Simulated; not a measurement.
System: CaMn2Bi2, space group P-3m1.

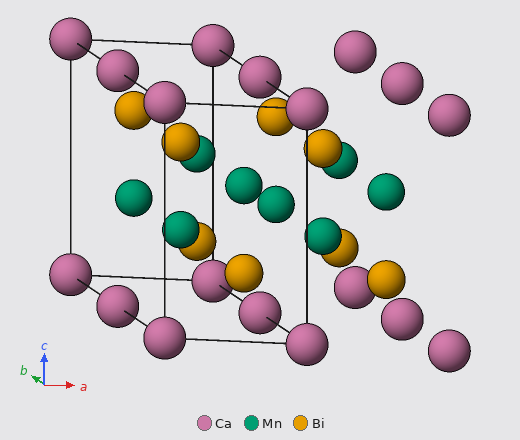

The structure (calcium pink, manganese teal, bismuth orange). 2×1×1 cells are drawn. Some periodic images of atoms are drawn too.

```
Ca Mn Bi
1.0
     4.62638    0.00000    0.00000
    -4.62638    8.01313    0.00000
     0.00000    0.00000    7.72879
Ca Mn Bi
2 4 4
Direct
  0.00000 0.00000 0.00000
  0.00000 0.50000 0.00000
  0.66667 0.16667 0.62074
  0.66667 0.66667 0.62074
  0.33333 0.33333 0.37927
  0.33333 0.83333 0.37927
  0.66667 0.16667 0.24881
  0.66667 0.66667 0.24881
  0.33333 0.33333 0.75119
  0.33333 0.83333 0.75119
```

Computed with an electronic-structure code: PBEsol; plane-wave spin-polarised DFT, collinear, default PAW files, self-consistent single point. Settings: cutoff 420 eV, 12×6×6 k-mesh, Fermi-Dirac occupations, smearing width 0.15 eV, initial order antiferro q=(0,1/2,0) +-+-, supercell matrix ([1, 0, 0], [0, 2, 0], [0, 0, 1]), start orbitals atoms, starting moments 0 0 3.5 -3.5 3.5 -3.5 0 0 0 0 μB. Functional: PBEsol. The cell is a computed entry of a database, at its computed volume; whether it is the phase that this substance takes at low temperature was not checked, so the results belong to this structure alone.

In doubt: warnings of the run leave room for a lower electronic state, so energies may not be the lowest and differences between runs may mislead.

**Question.** What does the calculation give for the site moment?

Opposed moments of equal size cancel, so the cell has no net moment. Symmetry leaves 3 kinds of site among the 10 atoms, and equivalent atoms carry values of equal size. Of the site moment by atom, the largest in size is 4.07 μB, on Mn3.

Site moment by atom:

```
atom  site moment (μB)
 Ca1              0.00
 Ca2              0.00
 Mn3              4.07
 Mn4             -4.07
 Mn5              4.07
 Mn6             -4.07
 Bi7             -0.01
 Bi8              0.01
 Bi9             -0.01
Bi10              0.01
```

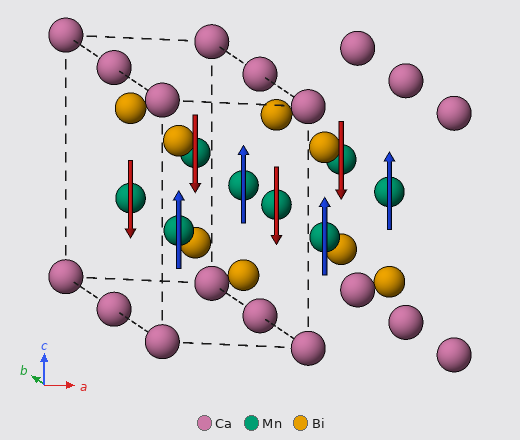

Site moment as arrows, the longest 4.07 μB. Up and down stand for the sign. Arrows give size and sign along the axis of quantisation, drawn up and down the page. The two directions have two colours. 2×1×1 cells are drawn.

The run (SCF, PBEsol, spin-polarised, CaMn2Bi2, 10 atoms, k-mesh 12×6×6, cutoff 420 eV) took 94 s on 4 threads of Arm Neoverse V2, shared host.

[Logs and program files are shortened in this print: banners, set-up blocks, solver, clock and traceback lines can be left out without a mark of their own.]

[Logs are printed without paths, hosts, clocks, repeated set-up lines and the standing remarks that a program may print on its own settings, such as how far it seeks lower states.]

[Hosts, paths, dates, database ids (printed as entryN), source tags and the programs' standing remarks are cut or masked in the printed files.]

[Where a cell is said to come from a database of computed structures, the database is the Materials Project.]
